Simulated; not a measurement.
# GaCuCCl4O (P-1): how G0W0 depends on its starting point

How much of the starting functional survives in the G0W0 gap of GaCuCCl4O (P-1)?

Main program and level: unnamed code; G0W0 on several functionals, plane waves, PAW.

In doubt: one-shot GW on d or f shells is unsure, so the values of those runs are not to be relied on.

## Step 1: The starting structure

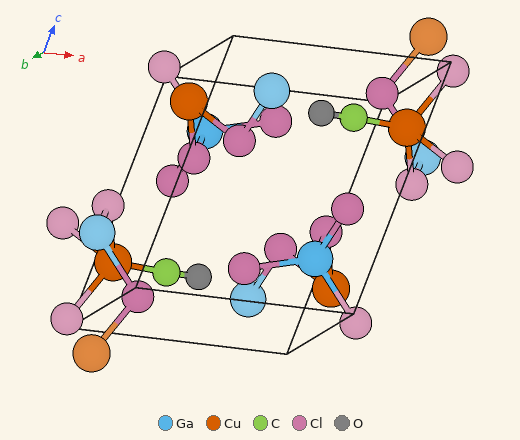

The cell as given, from a free direction (gallium blue, copper orange, carbon green, chlorine pink, oxygen grey). Some periodic images of atoms are drawn too.

Geometry: measured cell, ions relaxed with PBE. The runs that relaxed it are not among those shown.

## Step 2: G0W0 on LDA

G0W0 replaces the xc potential by the self-energy, built once from these orbitals. Only a window of levels is corrected, while the sums run over the empty bands that the input names. This step takes PAW set soft_1 files.

This step: G0W0 on LDA, plane waves, PAW; PAW set soft_1.

Input file input.yaml:

```yaml
crystal:
  lattice:
    - [6.8769, 0.0, 0.0]
    - [0.522228115, 6.9960358808, 0.0]
    - [3.0741926905, 1.1449101349, 8.1219214749]
  atoms:
    - { symbol: Ga, position: [0.2081665666, 0.7574132111, 0.7643240985] }
    - { symbol: Ga, position: [0.7918334334, 0.2425867889, 0.2356759015] }
    - { symbol: Cu, position: [0.022745104, 0.7338024064, 0.2203571138] }
    - { symbol: Cu, position: [0.977254896, 0.2661975936, 0.7796428862] }
    - { symbol: C, position: [0.2827240723, 0.7757339647, 0.2143510568] }
    - { symbol: C, position: [0.7172759277, 0.2242660353, 0.7856489432] }
    - { symbol: Cl, position: [0.9210642142, 0.756937292, 0.9889027727] }
    - { symbol: Cl, position: [0.0789357858, 0.243062708, 0.0110972273] }
    - { symbol: Cl, position: [0.7852164132, 0.9565929156, 0.3873724251] }
    - { symbol: Cl, position: [0.2147835868, 0.0434070844, 0.6126275749] }
    - { symbol: Cl, position: [0.8424017929, 0.4560128272, 0.3819958627] }
    - { symbol: Cl, position: [0.1575982071, 0.5439871728, 0.6180041373] }
    - { symbol: Cl, position: [0.4876463372, 0.6931938752, 0.8219630673] }
    - { symbol: Cl, position: [0.5123536628, 0.3068061248, 0.1780369327] }
    - { symbol: O, position: [0.4396928157, 0.8115366937, 0.2184202269] }
    - { symbol: O, position: [0.5603071843, 0.1884633063, 0.7815797731] }
kpoints:
  mp_grid: { grid: [2, 2, 2] }
hamiltonian:
  xc: lda
  pseudopotentials: { kind: paw, paw: { folder: soft_1 }, xc_functional: pbe }
scf:
  occupations: { method: fixed }
gw:
  n_empty_bands: 412
  ecut_chi: 60
  qp_bands: [v4, c4]
  qp_kpoints: band_edges
  screening: { model: contour_deformation }
```

Command:

```console
> dft run input.yaml --threads 2 --pin off --max-ram 73728MiB --backend cuda --events-out ev --progress --plain --runs-dir out --devices 1 --max-vram 13GiB
```

Numbers of over 12 decimals in the logs are rounded to 6 here.

What it wrote:

```text
GPUs: using 1 of 1 available (devices: 1).
Engine: dft, x86_64-unknown-linux-gnu
Pseudopotentials: kind: paw
Pseudopotential: Ga, paw, valence charge 13, recommended cutoff 420 eV (normal), soft_1/Ga.paw
Pseudopotential: Cu, paw, valence charge 19, recommended cutoff 420 eV (normal), soft_1/Cu.paw
Pseudopotential: C, paw, valence charge 4, recommended cutoff 420 eV (normal), soft_1/C.paw
Pseudopotential: Cl, paw, valence charge 7, recommended cutoff 420 eV (normal), soft_1/Cl.paw
Pseudopotential: O, paw, valence charge 6, recommended cutoff 420 eV (normal), soft_1/O.paw
Functional definition: SPW92
  exchange = slater_x
  correlation = pw_c
device memory: the entry about to start is reckoned to put 3.4 GiB on a device that reports 47.8 GiB free (of which the cap on the GPU budget leaves the run 13.0 GiB)
GPU FFT provider: cuFFT
GPU libraries: cuBLAS 13.8.2, cuFFT 12.4.0, cuSOLVER 12.3.4
Crystal: 16 atoms, lattice volume = 390.754 Å³
Basis set: ecut = 420 eV, 7629 PW (Γ)
Bands: 86, of which v1, the nominal top of the filled ones, is band 70 counted from 1 (69 counted from 0)
Symmetry: 2 space group operations
Space group: P-1 (ITA 2), of the structure as read, at distance tolerance 7.3e-5 Å
k-points: 8
Non-local potential: Ga, projectors of the file, l = 0: 2, l = 1: 2, l = 2: 3, l = 3: 1
Non-local potential: Cu, projectors of the file, l = 0: 3, l = 1: 2, l = 2: 3, l = 3: 1
Non-local potential: C, projectors of the file, l = 0: 2, l = 1: 2, l = 2: 1
Non-local potential: Cl, projectors of the file, l = 0: 2, l = 1: 2, l = 2: 1
Non-local potential: O, projectors of the file, l = 0: 2, l = 1: 2, l = 2: 1
PAW form: soft (Blöchl's): semilocal exchange-correlation on the pseudo side does not see the compensation charge
PAW frozen core: Ga, regenerated for the run's functional, and the local potential with it (the file was generated under x = pbe(κ = 0.804, μ = 0.219515), c = pbe(β = 0.066725))
PAW frozen core: Cu, regenerated for the run's functional, and the local potential with it (the file was generated under x = pbe(κ = 0.804, μ = 0.219515), c = pbe(β = 0.066725))
PAW frozen core: C, regenerated for the run's functional, and the local potential with it (the file was generated under x = pbe(κ = 0.804, μ = 0.219515), c = pbe(β = 0.066725))
PAW frozen core: Cl, regenerated for the run's functional, and the local potential with it (the file was generated under x = pbe(κ = 0.804, μ = 0.219515), c = pbe(β = 0.066725))
PAW frozen core: O, regenerated for the run's functional, and the local potential with it (the file was generated under x = pbe(κ = 0.804, μ = 0.219515), c = pbe(β = 0.066725))
PAW one-centre angular grid: Ga, 590 points (default); XC on 64 Gauss nodes
PAW one-centre angular grid: Cu, 590 points (default); XC on 64 Gauss nodes
PAW one-centre angular grid: C, 110 points (default); XC on 64 Gauss nodes
PAW one-centre angular grid: Cl, 110 points (default); XC on 64 Gauss nodes
PAW one-centre angular grid: O, 110 points (default); XC on 64 Gauss nodes
Initial density: superposition of atomic densities (chi_scale 0.1, normalization cell, long waves kept (reshape's long-wave potential 0.29 eV rms))
Initial wavefunctions: pseudopotential atomic-orbital guess
GPU buffer pool allocated for 138240 grid points (all kernels)
GPU transforms: local potential and band sums: pruned to the plane-wave sphere, on 45×48×60
Functional: x = slater, c = lda
SCF iter   1: F=—  HF=-30493.143832 eV  |F-HF|=—  |Δ(HF+E_count)|=         —  Δρ=1.01e-1  dr2=4.44e1  ethr=3.10e-3  ⟨swp⟩=5.0  Hψ=2599  notcnv=0  defer=89
preconditioner: auto → Resta (q_TF=auto, 2.299 Å⁻¹)  ε∞=3.4  [insulator: Δε(μ)=3.365 eV  Ē_g=13.491 eV  n_scr=82 (ndim 8)  ℏωp=20.9 eV  f_vac=0.141  ε∞_Penn≈3.4]
SCF iter   2: F=—  HF=-30485.518073 eV  |F-HF|=—  |Δ(HF+E_count)|=    7.63e0  Δρ=9.47e-2  dr2=1.89e1  ethr=3.10e-3  ⟨swp⟩=4.4  Hψ=1880  notcnv=0  defer=80
SCF iter   3: F=—  HF=-30482.809780 eV  |F-HF|=—  |Δ(HF+E_count)|=    2.71e0  Δρ=3.67e-2  dr2=5.74e0  ethr=3.10e-3  ⟨swp⟩=3.5  Hψ=1635  notcnv=0  defer=104
SCF iter   4: F=—  HF=-30481.541163 eV  |F-HF|=—  |Δ(HF+E_count)|=    1.27e0  Δρ=1.75e-2  dr2=9.89e-1  ethr=3.10e-3  ⟨swp⟩=2.9  Hψ=1435  notcnv=0  defer=97
SCF iter   5: F=—  HF=-30481.393188 eV  |F-HF|=—  |Δ(HF+E_count)|=   1.48e-1  Δρ=1.32e-2  dr2=3.64e-1  ethr=7.06e-4  ⟨swp⟩=2.9  Hψ=1192  notcnv=0  defer=108
SCF iter   6: F=—  HF=-30481.404160 eV  |F-HF|=—  |Δ(HF+E_count)|=   1.10e-2  Δρ=3.09e-3  dr2=5.26e-2  ethr=2.60e-4  ⟨swp⟩=2.0  Hψ=1226  notcnv=0  defer=110
SCF iter   7: F=—  HF=-30481.392422 eV  |F-HF|=—  |Δ(HF+E_count)|=   1.17e-2  Δρ=4.20e-3  dr2=5.27e-2  ethr=3.76e-5  ⟨swp⟩=2.4  Hψ=1109  notcnv=0  defer=112
SCF iter   8: F=—  HF=-30481.386874 eV  |F-HF|=—  |Δ(HF+E_count)|=   5.55e-3  Δρ=1.29e-3  dr2=5.54e-3  ethr=3.76e-5  ⟨swp⟩=2.0  Hψ=689  notcnv=0  defer=112
SCF iter   9: F=—  HF=-30481.387008 eV  |F-HF|=—  |Δ(HF+E_count)|=   1.34e-4  Δρ=9.85e-4  dr2=2.87e-3  ethr=3.96e-6  ⟨swp⟩=2.2  Hψ=962  notcnv=0  defer=112
SCF iter  10: F=—  HF=-30481.386686 eV  |F-HF|=—  |Δ(HF+E_count)|=   3.22e-4  Δρ=2.73e-4  dr2=2.15e-4  ethr=2.05e-6  ⟨swp⟩=1.0  Hψ=792  notcnv=0  defer=110
[...]
E_local      = -22949.154289  (includes V_loc(G=0)·N_el)
  E_nonlocal   = 2047.458009
  E_hartree    = 10246.920784
  E_xc         = -1326.978220
  E_vxc        = -1488.772902  (∫ρ·V_xc dr)
  E_paw        = -12825.447043  (= ΣΔE_a)
  E_vpaw       = -2468.373939  (= ΣTr[D̂ρ^β])
  E_aug_tail   = 0.003831  (compensation charges beyond the density's cutoff)
  E_ewald      = -8127.796701
  E_core_change = 6.199728  (= ΣΔE_core)
  E_smearing   = -0.000000  (= −TS)
  E_closure    = 0.000000  (closes the sum)
  Σ components = -30481.386667   (vs F -30481.386667, Δ=0.00e0)
--- Band table (eV; the first three rows and the last of 8) ---
  k-point 0: bands = [... 66 lower, 1.0638, 1.1028, 1.2128, 1.3356, 4.3961, 4.8116, 5.0433, 5.0913, ... 12 higher]
  k-point 1: bands = [... 66 lower, 1.0660, 1.1774, 1.2325, 1.2844, 4.5520, 4.7548, 5.0036, 5.0767, ... 12 higher]
  k-point 2: bands = [... 66 lower, 0.9891, 1.0097, 1.2713, 1.3508, 4.8698, 4.9178, 5.0696, 5.1541, ... 12 higher]
  k-point 7: bands = [... 66 lower, 0.9681, 1.0569, 1.2404, 1.3048, 4.9726, 4.9943, 5.0174, 5.1162, ... 12 higher]
--- G₀W₀: contour deformation, 6 samples at zero and on the imaginary axis and 1 off it, 8 q-points, 412 empty bands' worth ---
  eigenvalues of the whole cell's RPA ε∞ on this k-mesh (on a slab, of 1 + 4πα/V) = 2.7044, 2.8369, 3.0418; static W/v taken at q = 0 is 0.348024
  gw.qp_kpoints: band_edges: 8 of 8 stored k-points solved, in 1 pass; an edge of the gap read off the rows below is read off those points alone
  `?` marks the rows in doubt; gw_qp.tsv's column doubts and the gw_qp event give each row's grounds
    ik  band        ε_KS         Σx   Σc(E_QP)       V_xc       Z   E_QP_lin       E_QP  E_QP is
     0    67      1.0638   -38.9244     6.5099   -31.2994  0.7112    -0.0841    -0.0513  root
     0    68      1.1028   -39.4634     6.6408   -31.6925  0.7097    -0.0619    -0.0273  root
     0    69      1.2128   -38.7897     6.3877   -31.2999  0.7142     0.0798     0.1108  root
     0    70      1.3356   -37.8334     6.1696   -30.5581  0.7195     0.1997     0.2299  root
     0    71      4.3961   -10.7413    -3.2865   -15.7069  0.8103     6.1140     6.0753  root
     0    72      4.8116   -11.6692    -3.3673   -16.9419  0.7919     6.7858     6.7169  root
     0    73      5.0433   -11.5669    -3.6005   -17.2535  0.7717     7.2401     7.1292  root ?
     0    74      5.0913   -11.9006    -3.6215   -17.6316  0.7682     7.3216     7.2007  root ?
     1    67      1.0660   -39.0427     6.5210   -31.4054  0.7111    -0.0830    -0.0502  root
     1    68      1.1774   -38.9773     6.4906   -31.3664  0.7130     0.0243     0.0570  root
     1    69      1.2325   -38.8993     6.4618   -31.3221  0.7132     0.0849     0.1171  root
     1    70      1.2844   -37.8491     6.1853   -30.5558  0.7187     0.1458     0.1764  root
     1    71      4.5520   -11.2119    -3.2977   -16.3185  0.8002     6.4144     6.3610  root
     1    72      4.7548   -11.2416    -3.4376   -16.5113  0.8026     6.6410     6.5870  root
     1    73      5.0036   -11.4653    -3.5478   -17.0588  0.7742     7.1564     7.0493  root ?
     1    74      5.0767   -11.9529    -3.5380   -17.5565  0.7709     7.2524     7.1422  root ?
     2    67      0.9891   -39.6997     6.6629   -31.9271  0.7075    -0.1536    -0.1206  root
     2    68      1.0097   -39.6028     6.7094   -31.7703  0.7067    -0.1480    -0.1133  root
     2    69      1.2713   -38.0500     6.2515   -30.6856  0.7179     0.1272     0.1584  root
     2    70      1.3508   -38.1021     6.2196   -30.7729  0.7190     0.2108     0.2412  root
     2    71      4.8698   -11.2918    -3.4448   -16.6699  0.7873     6.8816     6.8031  root
     2    72      4.9178   -11.8978    -3.4067   -17.2713  0.7831     6.9701     6.8845  root
     2    73      5.0696   -11.8524    -3.5677   -17.4978  0.7726     7.2556     7.1473  root ?
     2    74      5.1541   -12.2767    -3.5867   -17.9712  0.7676     7.3825     7.2618  root ?
     3    67      1.0013   -40.4174     6.9325   -32.3388  0.7039    -0.1816    -0.1448  root
     3    68      1.0598   -38.5816     6.3393   -31.1561  0.7134    -0.0564    -0.0264  root
     3    69      1.2710   -38.2475     6.3110   -30.8190  0.7165     0.1216     0.1534  root
     3    70      1.3330   -37.7020     6.1529   -30.4395  0.7200     0.1931     0.2234  root
     3    71      4.8111   -11.3990    -3.4217   -16.7550  0.7890     6.8211     6.7453  root
     3    72      4.9348   -11.3187    -3.4957   -16.8156  0.7788     7.0316     6.9359  root
     3    73      5.1184   -12.0091    -3.5378   -17.5868  0.7743     7.2624     7.1583  root ?
     3    74      5.1352   -12.0791    -3.6127   -17.8001  0.7685     7.3631     7.2434  root ?
[...]
4    73      5.0221   -11.8287    -3.5314   -17.4135  0.7741     7.1799     7.0755  root ?
     4    74      5.0838   -11.9758    -3.5529   -17.5990  0.7712     7.2647     7.1541  root ?
[...]
5    74      5.0091   -11.9339    -3.5047   -17.5062  0.7717     7.1842     7.0766  root ?
[...]
6    69      1.2947   -38.0580     6.2616   -30.6825  0.7178     0.1496     0.1809  root
     6    70      1.2989   -38.2089     6.2813   -30.8144  0.7174     0.1545     0.1857  root
     6    71      4.9838   -11.6420    -3.5332   -17.2275  0.7732     7.1447     7.0361  root ?
     6    72      5.0026   -11.7733    -3.4878   -17.2865  0.7787     7.1267     7.0280  root
     6    73      5.0617   -12.1484    -3.5198   -17.7317  0.7710     7.2336     7.1251  root ?
     6    74      5.0845   -12.1621    -3.5186   -17.7442  0.7721     7.2552     7.1479  root ?
     7    67      0.9681   -39.8409     6.8009   -31.9078  0.7052    -0.1996    -0.1640  root
     7    68      1.0569   -38.8464     6.4003   -31.3579  0.7124    -0.0616    -0.0312  root
     7    69      1.2404   -38.5933     6.3919   -31.0832  0.7150     0.0899     0.1222  root
     7    70      1.3048   -38.0471     6.2557   -30.6795  0.7179     0.1618     0.1929  root
     7    71      4.9726   -11.9176    -3.5256   -17.4756  0.7776     7.1049     7.0050  root
     7    72      4.9943   -11.6734    -3.5019   -17.2144  0.7767     7.1365     7.0333  root ?
     7    73      5.0174   -11.6627    -3.5132   -17.2297  0.7739     7.1754     7.0712  root ?
     7    74      5.1162   -12.1606    -3.5638   -17.7901  0.7725     7.2906     7.1819  root ?
[key lines of the parts left out:]
SCF converged after 14 iterations
Free energy (F): -30481.386667 eV
Fermi energy:    1.350759 eV
```

Wall time 31 s (1 × NVIDIA H100 80GB HBM3 (shared by 6 runs) with 2 threads of AMD EPYC 7R13 (Zen 3), shared host); peak memory 2 GiB; 45 s of CPU time.

The column dr2 measures how far the density is from self-consistency, as an energy; F and HF (Harris–Foulkes) agree once it is small.

Numbers from this step:

```
bands summed                                 : 482
RPA ε∞ on this mesh (eigenvalues)            : 2.704, 2.837, 3.042
plane waves in the screening matrix          : 421
q-points in the mesh                         : 8
G0W0 gap on the mesh                         : 5.834 eV
k of the valence top                         : 0, -0.5, 0
k of the conduction bottom                   : 0, 0, 0
starting gap on the mesh                     : 3.045 eV
Z at the valence top                         : 0.7190
Z at the conduction bottom                   : 0.8103
least direct G0W0 gap on the computed points : 5.845 eV
```

The gap on the mesh goes from 3.05 eV to 5.83 eV, a correction of +2.79 eV. Between the two edge states, bare exchange in place of the xc potential would open the gap by 12.29 eV, and correlation takes back 9.51 eV.

## Step 3: G0W0 on PBE

One-shot GW remembers its start. Another functional's orbitals and levels show by how much.

This step: G0W0 on PBE, plane waves, PAW; PAW set soft_1.

input.yaml, as its differences from that of step 2:

```diff
@@ -25,4 +25,4 @@
 hamiltonian:
-  xc: lda
-  pseudopotentials: { kind: paw, paw: { folder: soft_1 }, xc_functional: pbe }
+  xc: pbe
+  pseudopotentials: { kind: paw, paw: { folder: soft_1 } }
 scf:
```

What it wrote:

```text
GPUs: using 1 of 1 available (devices: 1).
[...]
GPU FFT provider: cuFFT
GPU libraries: cuBLAS 13.8.2, cuFFT 12.4.0, cuSOLVER 12.3.4
Crystal: 16 atoms, lattice volume = 390.754 Å³
Basis set: ecut = 420 eV, 7629 PW (Γ)
Bands: 86, of which v1, the nominal top of the filled ones, is band 70 counted from 1 (69 counted from 0)
Symmetry: 2 space group operations
[...]
k-points: 8
[...]
GPU buffer pool allocated for 138240 grid points (all kernels)
[...]
SCF iter   1: F=—  HF=-31109.338911 eV  |F-HF|=—  |Δ(HF+E_count)|=         —  Δρ=1.02e-1  dr2=4.30e1  ethr=3.10e-3  ⟨swp⟩=5.0  Hψ=2576  notcnv=0  defer=89
[...]
SCF iter  15: F=-31098.115221 eV  HF=-31098.115221 eV  |F-HF|=2.47e-9  |Δ(HF+E_count)|=   1.22e-8  Δρ=1.48e-6  dr2=7.76e-9  ethr=7.14e-11  ⟨swp⟩=14.1  Hψ=3131  notcnv=0
SCF 1 converged in 15 iterations: F = -31098.115221 eV  dr2 = 7.76e-9
[...]
NSCF: frozen V_eff on 8 k-points
[...]
G₀W₀ screening: q 1/8
[... further progress lines ...]
SCF converged after 15 iterations
Free energy (F): -31098.115221 eV
[...]
Internal energy: -31098.115221 eV  (E = F + TS)
E sigma→0 (E₀):  -31098.115221 eV
Fermi energy:    1.715285 eV
[...]
--- Band table (eV; the first three rows and the last of 8) ---
  k-point 0: bands = [... 66 lower, 1.4394, 1.4899, 1.5833, 1.6996, 4.8663, 5.2353, 5.4496, 5.4934, ... 12 higher]
  k-point 1: bands = [... 66 lower, 1.4380, 1.5511, 1.6046, 1.6527, 5.0000, 5.1889, 5.4187, 5.4835, ... 12 higher]
  k-point 2: bands = [... 66 lower, 1.3705, 1.3882, 1.6383, 1.7153, 5.2995, 5.3414, 5.4778, 5.5543, ... 12 higher]
  k-point 7: bands = [... 66 lower, 1.3506, 1.4294, 1.6173, 1.6733, 5.3859, 5.4080, 5.4275, 5.5228, ... 12 higher]
[...]
0    67      1.4394   -39.8775     6.7781   -31.7616  0.7104     0.0523     0.1015  root
     0    68      1.4899   -40.2567     6.8697   -32.0267  0.7100     0.0781     0.1297  root
     0    69      1.5833   -39.5760     6.6170   -31.6376  0.7139     0.2157     0.2619  root
     0    70      1.6996   -38.6654     6.4016   -30.9384  0.7194     0.3293     0.3742  root
     0    71      4.8663   -10.7475    -3.2024   -15.4157  0.8140     6.3590     6.3321  root
     0    72      5.2353   -11.6789    -3.2527   -16.6833  0.7951     7.0401     6.9869  root
     0    73      5.4496   -11.6470    -3.4636   -17.0830  0.7755     7.5161     7.4221  root
     0    74      5.4934   -11.9792    -3.4808   -17.4626  0.7722     7.5999     7.4959  root ?
     1    67      1.4380   -40.0788     6.8098   -31.9327  0.7098     0.0527     0.1016  root
[...]
7    71      5.3859   -11.9643    -3.3977   -17.2826  0.7800     7.3891     7.3065  root
     7    72      5.4080   -11.7726    -3.3651   -17.0512  0.7811     7.4031     7.3216  root
     7    73      5.4275   -11.7639    -3.3837   -17.0875  0.7774     7.4559     7.3674  root
     7    74      5.5228   -12.2373    -3.4260   -17.6220  0.7758     7.5709     7.4815  root
```

It took 26 s on 1 × NVIDIA H100 80GB HBM3 (shared by 6 runs) with 2 threads; peak memory 2 GiB.

Numbers from this step:

```yaml
bands_summed: 482
rpa_eps_infinity_on_this_mesh_eigenvalues: 2.590, 2.728, 2.897
plane_waves_in_the_screening_matrix: 421
q_points_in_the_mesh: 8
g0w0_gap_on_the_mesh: 5.946 eV
k_of_the_valence_top: 0, -0.5, 0
k_of_the_conduction_bottom: 0, 0, 0
starting_gap_on_the_mesh: 3.151 eV
z_at_the_valence_top: 0.7191
z_at_the_conduction_bottom: 0.8140
least_direct_g0w0_gap_on_the_computed_points: 5.958 eV
```

Against the run with 2×2×2 mesh, 412 empty bands, screening to 60 eV, PAW set soft_1 files on LDA, the gap moves by +0.11 eV, while the start moved by +0.11 eV.

(Continued in part 2 of 2.)

[Paths, hosts, dates, memory and timing lines, banners, echoed tables and standing remarks are left out of the program output.]

[Logs are printed without paths, hosts, clocks, repeated set-up lines and the standing remarks that a program may print on its own settings, such as how far it seeks lower states.]

[Runs of the session that timed out or met a known fault of the program may be left out.]

[Cells called generated may have been cut or substituted from an entry of the Crystallography Open Database or the Materials Project.]

[Hosts, paths, dates, database ids (printed as entryN), source tags and the programs' standing remarks are cut or masked in the printed files.]
